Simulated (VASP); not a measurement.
# Sc2Si2O7: dielectric calculation (part 1 of 2)

The run: dielectric calculation of Sc2Si2O7 (C2/m, 11 atoms in the cell). Method and program: Kohn-Sham DFT of a periodic cell, PBE, VASP PAW PBE potentials, recommended, no spin polarisation (VASP 6.6.1).

The structure derives from an entry of the Crystallography Open Database. It belongs to a series of runs on one base structure; here: grid = ENCUT=280 k=3x3x3 EDIFF=1e-08 PREC=Accurate LREAL=False SIGMA=0.01.

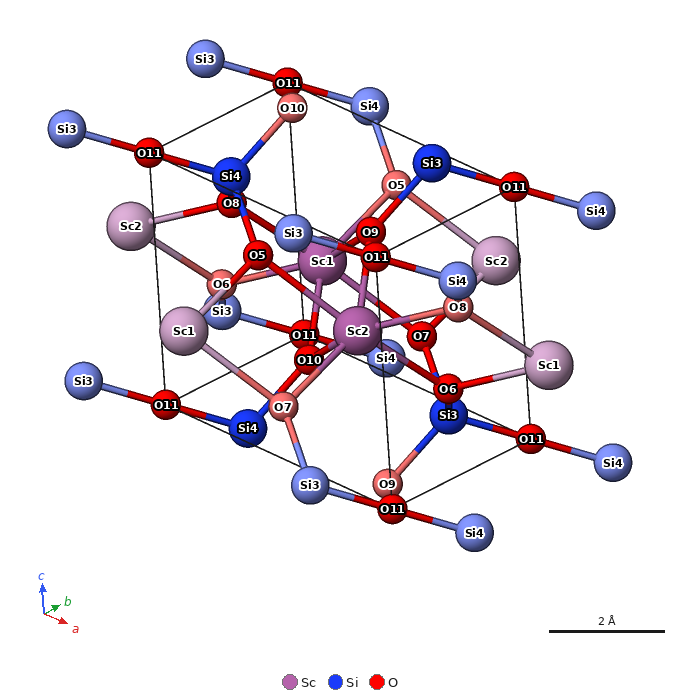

**Figure 1.** The input geometry (ball-and-stick view of the cell of the calculation, seen slightly off an axis; neighbours outside the cell are drawn fainter; atoms are numbered from 1 in the order of the input).

## INCAR
```
PREC     = Accurate       # precision mode
ENCUT    = 280            # plane-wave cutoff, eV
EDIFF    = 1E-8           # SCF threshold, eV
ISMEAR   = 0              # smearing method
SIGMA    = 0.01           # smearing width, eV
LREAL    = F              # projectors in reciprocal space
LASPH    = T              # aspherical terms in the spheres
NELM     = 100            # most SCF steps
ALGO     = Normal         # electronic algorithm
ISIF     = 2              # what is computed and relaxed
LWAVE    = F              # write WAVECAR
LCHARG   = F              # write CHGCAR
GGA      = PE             # functional
LEPSILON = T              # dielectric tensor by DFPT
```

## KPOINTS
```
regular mesh
0
Gamma
  3 3 3
```

## POSCAR
```
Sc2Si2O7
1.0
    3.2800000000     -4.2900000000      0.0000000000
    3.2800000000      4.2900000000      0.0000000000
   -1.0767443201      0.0000000000      4.6160829357
Sc Si O
2 2 7
Direct
    0.3000000000      0.7000000000      0.5000000000
    0.7000000000      0.3000000000      0.5000000000
    0.7780000000      0.7780000000      0.0640000000
    0.2220000000      0.2220000000      0.9360000000
    0.4000000000      0.1000000000      0.7310000000
    0.9000000000      0.6000000000      0.2690000000
    0.6000000000      0.9000000000      0.2690000000
    0.1000000000      0.4000000000      0.7310000000
    0.5970000000      0.5970000000      0.7670000000
    0.4030000000      0.4030000000      0.2330000000
    0.0000000000      0.0000000000      0.0000000000
```

Hardware: 1 thread of Intel Xeon @ 2.50GHz (Skylake/Cascade Lake), 64 GiB of memory available, shared host.

Command:
```bash
cat potpaw_PBE.64/Sc_sv/POTCAR potpaw_PBE.64/Si/POTCAR potpaw_PBE.64/O/POTCAR > POTCAR
mpirun -np 1 vasp_std > vasp.out
```

## OSZICAR
```
N       E                     dE             d eps       ncg     rms          rms(c)
DAV:   1     0.834682428262E+03    0.83468E+03   -0.25014E+04   892   0.107E+03
DAV:   2     0.519105593207E+02   -0.78277E+03   -0.77155E+03   948   0.464E+02
DAV:   3    -0.996702115884E+02   -0.15158E+03   -0.14580E+03  1370   0.174E+02
DAV:   4    -0.107751816562E+03   -0.80816E+01   -0.80640E+01  1336   0.467E+01
DAV:   5    -0.107947727310E+03   -0.19591E+00   -0.19570E+00  1392   0.712E+00    0.270E+01
DAV:   6    -0.933839902922E+02    0.14564E+02   -0.54079E+01  1240   0.544E+01    0.125E+01
DAV:   7    -0.933168785278E+02    0.67112E-01   -0.60645E+00  1376   0.162E+01    0.642E+00
DAV:   8    -0.932814884346E+02    0.35390E-01   -0.21206E+00  1224   0.744E+00    0.227E+00
DAV:   9    -0.931801338006E+02    0.10135E+00   -0.10919E+00  1248   0.646E+00    0.837E-01
DAV:  10    -0.931712047193E+02    0.89291E-02   -0.69445E-02  1272   0.220E+00    0.343E-01
[... 136 further cycles ...]
RMM:   8    -0.938798876424E+00   -0.71436E-03   -0.25432E-04  1657   0.564E-02    0.134E-02
RMM:   9    -0.939159824964E+00   -0.36095E-03    0.28487E-05  1584   0.249E-02    0.357E-03
RMM:  10    -0.939051532100E+00    0.10829E-03    0.46500E-05  1681   0.113E-02    0.195E-03
RMM:  11    -0.939128765306E+00   -0.77233E-04    0.48282E-05  1609   0.515E-03    0.340E-04
RMM:  12    -0.939130580593E+00   -0.18153E-05    0.61598E-05  1614   0.278E-03    0.484E-04
RMM:  13    -0.939145101224E+00   -0.14521E-04    0.43679E-06  1655   0.257E-03    0.793E-05
RMM:  14    -0.939142639470E+00    0.24618E-05    0.85579E-06  1594   0.242E-03    0.401E-05
RMM:  15    -0.939143211990E+00   -0.57252E-06    0.20995E-05  1600   0.242E-03    0.499E-05
RMM:  16    -0.939142519755E+00    0.69223E-06    0.18751E-05  1615   0.250E-03    0.390E-05
RMM:  17    -0.939142331260E+00    0.18850E-06    0.17637E-05  1525   0.253E-03    0.679E-06
```

## Parts of OUTCAR
```
PREC = Accurate
   ENCUT = 280
   EDIFF = 1E-8
   ISMEAR = 0
   LREAL = F
   LASPH = T
   NELM = 100
   ISIF = 2
   GGA = PE
   LEPSILON = T

 Found     10 irreducible k-points:

 Following reciprocal coordinates:
            Coordinates               Weight
  0.000000  0.000000  0.000000      1.000000
  0.333333  0.000000  0.000000      4.000000
  0.333333  0.333333  0.000000      2.000000
 -0.333333  0.333333  0.000000      2.000000
  0.000000  0.000000  0.333333      2.000000
  0.333333  0.000000  0.333333      4.000000
   k-points           NKPTS =     10   k-points in BZ     NKDIM =     10   number of bands    NBANDS=     43
   number of dos      NEDOS =    301   number of ions     NIONS =     11
   total plane-waves  NPLWV =  25200
   dimension x,y,z NGX =    30 NGY =   30 NGZ =   28
   dimension x,y,z NGXF=    60 NGYF=   60 NGZF=   56
   ions per type =               2   2   7
   NGX,Y,Z   is equivalent  to a cutoff of   9.24,  9.24,  9.82 a.u.
   NGXF,Y,Z  is equivalent  to a cutoff of  18.47, 18.47, 19.64 a.u.
 SYSTEM =  unknown system
   PREC   = accura    normal or accurate (medium, high low for compatibility)
   ISTART =      0    job   : 0-new  1-cont  2-samecut
   ICHARG =      2    charge: 1-file 2-atom 10-const
   ISPIN  =      1    spin polarized calculation?
   LNONCOLLINEAR =      F non collinear calculations
   LSORBIT =      F    spin-orbit coupling
   LASPH  =      T    aspherical Exc in radial PAW
   ENCUT  =  280.0 eV  20.58 Ry    4.54 a.u.   7.37  7.37  6.47*2*pi/ulx,y,z
   NELM   =    100;   NELMIN=  2; NELMDL= -5     # of ELM steps
   EDIFF  = 0.1E-07   stopping-criterion for ELM
   LREAL  =      F    real-space projection
   EDIFFG = 0.1E-06   stopping-criterion for IOM
   NSW    =      0    number of steps for IOM
   IBRION =     -1    ionic relax: 0-MD 1-quasi-New 2-CG
   NFREE  =      0    steps in history (QN), initial steepest desc. (CG)
   ISIF   =      2    stress and relaxation
   ISYM   =      2    0-nonsym 1-usesym 2-fastsym
   POTIM  = 0.5000    time-step for ionic-motion
   TEBEG  =    0.0;   TEEND  =   0.0 temperature during run
   PSTRESS=    0.0 pullay stress
   NELECT =      72.0000    total number of electrons
   NUPDOWN=      -1.0000    fix difference up-down
   EMIN   =  10.00;   EMAX   =-10.00  energy-range for DOS
   EFERMI =   0.00;   METHOD = LEGACY
   ISMEAR =     0;   SIGMA  =   0.01  broadening in eV -4-tet -1-fermi 0-gaus
   EFERMI_NEDOS =   21; number of points for ismear=-14 and -15
   IALGO  =     38    algorithm
   IMIX   =      4    mixing-type and parameters
     AMIX     =   0.40;   BMIX     =  1.00
     AMIX_MAG =   1.60;   BMIX_MAG =  1.00
  volume/ion in A,a.u.               =      11.81        79.70
  Fermi-wavevector in a.u.,A,eV,Ry     =   1.344748  2.541204 24.604040  1.808346
  Thomas-Fermi vector in A             =   2.472716
   LORBIT       =      0    0 simple, 1 ext, 2 COOP (PROOUT), +10 PAW based schemes
   GGA     = PE    functional components
   LHFCALC =     F    Hartree Fock is set to
   AEXX    =    0.0000 exact exchange contribution
   IVDW    =     0    specifies the selected vdW correction
   LEPSILON=     T    determine dielectric tensor
   LRPA    =     F    only Hartree local field effects (RPA)
 non-spin polarized calculation
 Gauss-broadening in eV      SIGMA  =   0.01
  energy-cutoff  :      280.00
  volume of cell :      129.91
 maximum number of plane-waves:      1394
 NGX is ok and might be reduce to    30
   NGX = 15   NGY = 15   NGZ = 13

--------------------------------------- Ionic step        1  -------------------------------------------

 number of electron      72.0000007 magnetization

 E-fermi :   2.6308     XC(G=0): -10.2753     alpha+bet :-11.7299

 val. band max:        2.5375334946   @ k =   0.0000   0.0000   0.3333
 cond. band min:       6.8037091344   @ k =  -0.3333   0.3333   0.0000
 fundamental gap:      4.2661756398
 Fermi energy:         2.6307998623

 k-point     1 :       0.0000    0.0000    0.0000
  band No.  band energies     occupation
      1     -45.3103      2.00000
      2     -45.2881      2.00000
      3     -24.0328      2.00000
      4     -24.0068      2.00000
      5     -24.0060      2.00000
      6     -23.9251      2.00000
      7     -23.8904      2.00000
      8     -23.8147      2.00000
      9     -17.3589      2.00000
     10     -15.4087      2.00000
     11     -15.0007      2.00000
     12     -14.2054      2.00000
     13     -14.1095      2.00000
     14     -14.0570      2.00000
     15     -14.0130      2.00000
     16      -5.8813      2.00000
     17      -3.3357      2.00000
     18      -2.1420      2.00000
     19      -1.9580      2.00000
     20      -1.9430      2.00000
     21      -1.5214      2.00000
     22      -1.1967      2.00000
     23      -0.9848      2.00000
     24      -0.8136      2.00000
     25       0.2171      2.00000
     26       0.2180      2.00000
     27       0.2940      2.00000
     28       0.6013      2.00000
     29       0.6152      2.00000
     30       0.9562      2.00000
     31       1.5823      2.00000
     32       1.7547      2.00000
     33       1.8801      2.00000
     34       2.0613      2.00000
     35       2.2099      2.00000
     36       2.4996      2.00000
     37       6.9966      0.00000
     38       7.0745      0.00000
     39       7.4542      0.00000
     40       7.5351      0.00000
     41       7.5632      0.00000
     42       7.8130      0.00000
     43       8.1265      0.00000

 k-point     2 :       0.3333    0.0000    0.0000
  band No.  band energies     occupation
      1     -45.3055      2.00000
      2     -45.2928      2.00000
      3     -24.0273      2.00000
      4     -23.9933      2.00000
      5     -23.9806      2.00000
      6     -23.9385      2.00000
      7     -23.8861      2.00000
      8     -23.8556      2.00000
      9     -17.2931      2.00000
     10     -15.5720      2.00000
     11     -14.7631      2.00000
     12     -14.2856      2.00000
     13     -14.1541      2.00000
     14     -14.0721      2.00000
     15     -14.0260      2.00000
     16      -5.9660      2.00000
     17      -2.9811      2.00000
     18      -2.3002      2.00000
     19      -2.0681      2.00000
     20      -1.9044      2.00000
     21      -1.3480      2.00000
     22      -1.1090      2.00000
     23      -0.6944      2.00000
     24      -0.3815      2.00000
     25      -0.1706      2.00000
     26       0.0566      2.00000
     27       0.2018      2.00000
     28       0.3660      2.00000
     29       0.7743      2.00000
     30       1.0025      2.00000
     31       1.3640      2.00000
     32       1.6837      2.00000
     33       1.7544      2.00000
     34       2.0181      2.00000
     35       2.1362      2.00000
     36       2.4281      2.00000
     37       7.0280      0.00000
     38       7.1238      0.00000
     39       7.3295      0.00000
     40       7.5304      0.00000
     41       7.7453      0.00000
     42       7.7539      0.00000
     43       8.7225      0.00000

 k-point     3 :       0.3333    0.3333    0.0000
  band No.  band energies     occupation
      1     -45.2994      2.00000
      2     -45.2990      2.00000
      3     -24.0443      2.00000
      4     -23.9755      2.00000
      5     -23.9683      2.00000
      6     -23.9641      2.00000
      7     -23.8959      2.00000
      8     -23.8381      2.00000
      9     -17.2680      2.00000
     10     -15.5080      2.00000
     11     -14.7059      2.00000
     12     -14.2932      2.00000
     13     -14.2907      2.00000
     14     -14.2071      2.00000
     15     -13.9521      2.00000
     16      -5.9670      2.00000
     17      -2.6080      2.00000
     18      -2.4470      2.00000
     19      -2.0416      2.00000
     20      -1.9971      2.00000
     21      -1.1368      2.00000
     22      -0.9219      2.00000
     23      -0.6584      2.00000
     24      -0.5550      2.00000
     25      -0.2355      2.00000
     26      -0.0725      2.00000
     27      -0.0403      2.00000
     28       0.5209      2.00000
     29       0.9443      2.00000
     30       1.0302      2.00000
     31       1.1077      2.00000
     32       1.3314      2.00000
     33       1.9430      2.00000
     34       1.9611      2.00000
     35       2.1242      2.00000
     36       2.2132      2.00000
     37       6.9255      0.00000
     38       7.2016      0.00000
     39       7.2980      0.00000
     40       7.6078      0.00000
     41       7.6586      0.00000
     42       7.6806      0.00000
     43       8.7484      0.00000
```

Cost: the VASP run behind this (11 atoms in its input) took 6.5 min (wall time) on one MPI rank of Intel Xeon Platinum 8259CL (Skylake/Cascade Lake). The machine was shared, so the time is rough.
